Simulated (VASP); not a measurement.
## Energy of Ca along an even scaling of the cell

System: Ca (Im-3m, 1 atom in the cell).
Method: Kohn-Sham DFT of a periodic cell, PBE, VASP PAW PBE potentials, recommended, no spin polarisation (VASP 6.6.1).

The 7 runs differ only in the geometry, by an even scaling of the cell at fixed fractional positions. The structure derives from an entry of the Crystallography Open Database.

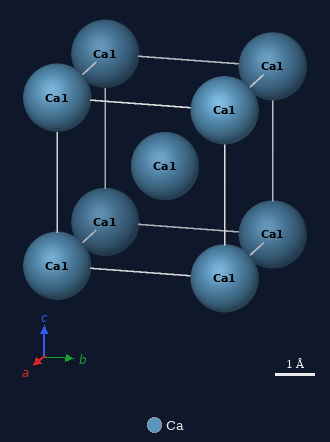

Figure 1. The structure of run 4 (spheres-only view of the cell 2 times as large as that of the calculation, set on its symmetry axes, seen slightly off an axis; atoms are numbered from 1 in the order of the input).

## INCAR of run 4
```
SYSTEM = Ca
PREC = Accurate ; ENCUT = 520
EDIFF = 1E-7 ; ISMEAR = -1
SIGMA = 0.05 ; LREAL = .FALSE.
LASPH = .TRUE. ; NELM = 60
ALGO = Normal ; ISIF = 2
LWAVE = .FALSE. ; LCHARG = .TRUE.
GGA = PE ; LELF = .TRUE.
LVHAR = .TRUE. ; NBANDS = 11
```

## KPOINTS of run 4
```
Automatic mesh
0
G
  8 8 8
  0 0 0
```

## POSCAR of run 4
```
Ca
1.0
   -2.2400000000      2.2400000000      2.2400000000
    2.2400000000     -2.2400000000      2.2400000000
    2.2400000000      2.2400000000     -2.2400000000
Ca
1
Direct
    0.0000000000      0.0000000000      0.0000000000
```

Command:
```bash
cat potpaw_PBE.64/Ca_sv/POTCAR > POTCAR
mpirun -np 1 vasp_std > vasp.out
```

Run 3 has the same physical settings and fractional positions; its lattice vectors (Å) are:
```
  -2.224966    2.224966    2.224966
   2.224966   -2.224966    2.224966
   2.224966    2.224966   -2.224966
```

## Results, with one run withheld

```tsv
run	volume per atom (Å³)	free energy per atom, from the lowest run given (meV)	pressure (GPa)
1	42.260	0.00	−0.03
2	43.159	0.99	−0.37
3	44.059	?	?
4	44.958	8.23	−0.96
5	45.857	14.26	−1.23
6	46.756	21.71	−1.47
7	47.655	30.46	−1.69
```

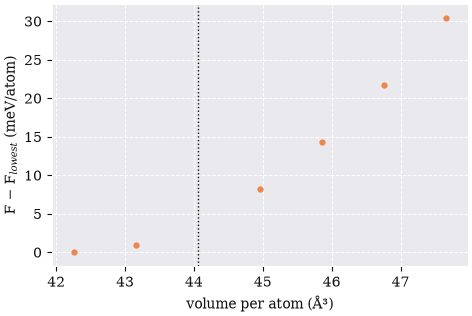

Figure 2. Free energy per atom of the runs given; the dotted line marks run 3.

Estimate the energy of run 3 from the others.

A cubic polynomial in V^(−2/3) (the Birch–Murnaghan form), fitted to the 6 runs given, misses them by at most 0.01 meV per atom. With x = V^(−2/3) − 0.07900 Å⁻², it reads F = 8.7044 − 5131.8 x + 7.761e+05 x² − 5.6833e+06 x³ (meV per atom). At run 3 it gives 3.78 meV per atom, and the run itself gives 3.76. The slope of the fit gives a pressure −dF/dV of −0.65 GPa there, and the run prints −0.68 GPa. The fit has no minimum inside this range.

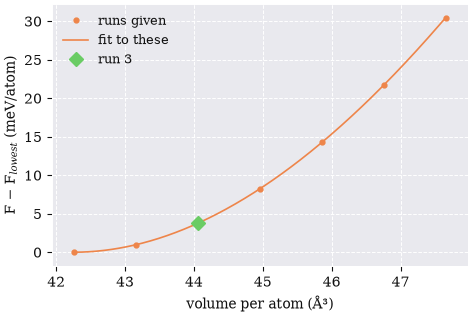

Figure 3. The fit and the withheld run.

## OSZICAR and lines of OUTCAR (run 3)
```
N       E                     dE             d eps       ncg     rms          rms(c)
DAV:   1     0.643024234018E+02    0.64302E+02   -0.51163E+03   638   0.820E+02
DAV:   2    -0.306598874604E+00   -0.64609E+02   -0.64120E+02   716   0.203E+02
DAV:   3    -0.187023240034E+01   -0.15636E+01   -0.15442E+01   946   0.301E+01
DAV:   4    -0.191926521280E+01   -0.49033E-01   -0.48724E-01   817   0.427E+00
DAV:   5    -0.192065203220E+01   -0.13868E-02   -0.13864E-02   896   0.578E-01    0.222E+00
DAV:   6    -0.191514786250E+01    0.55042E-02   -0.11475E-02   778   0.115E+00    0.136E+00
DAV:   7    -0.191467425020E+01    0.47361E-03   -0.17208E-02   715   0.150E+00    0.983E-02
DAV:   8    -0.191425215118E+01    0.42210E-03   -0.17980E-03   755   0.416E-01    0.203E-02
DAV:   9    -0.191427205443E+01   -0.19903E-04   -0.93403E-05   835   0.787E-02    0.747E-03
DAV:  10    -0.191427426905E+01   -0.22146E-05   -0.82759E-06   962   0.231E-02    0.840E-04
DAV:  11    -0.191427351122E+01    0.75784E-06   -0.34184E-07   926   0.466E-03    0.377E-04
DAV:  12    -0.191427360506E+01   -0.93842E-07   -0.24540E-08   451   0.165E-03
   1 F= -.19142736E+01 E0= -.19076091E+01  d E =-.133290E-01
[... from OUTCAR:]
  free energy    TOTEN  =        -1.91427361 eV
  energy without entropy =       -1.90094459  energy(sigma->0) =       -1.90760910
 E-fermi :   1.8180     XC(G=0):  -7.6029     alpha+bet : -6.7903
  free  energy   TOTEN  =        -1.9142736051 eV
  energy  without entropy=       -1.9009445914  energy(sigma->0) =       -1.90760910
```

Wall time of the runs: PBE equation of state (6 runs), 14 to 17 s each; PBE single point, 16 s. They ran on one MPI rank of Intel Xeon Platinum 8488C (Sapphire Rapids). This isn't a like-for-like benchmark. The hosts were shared, so the times are rough.
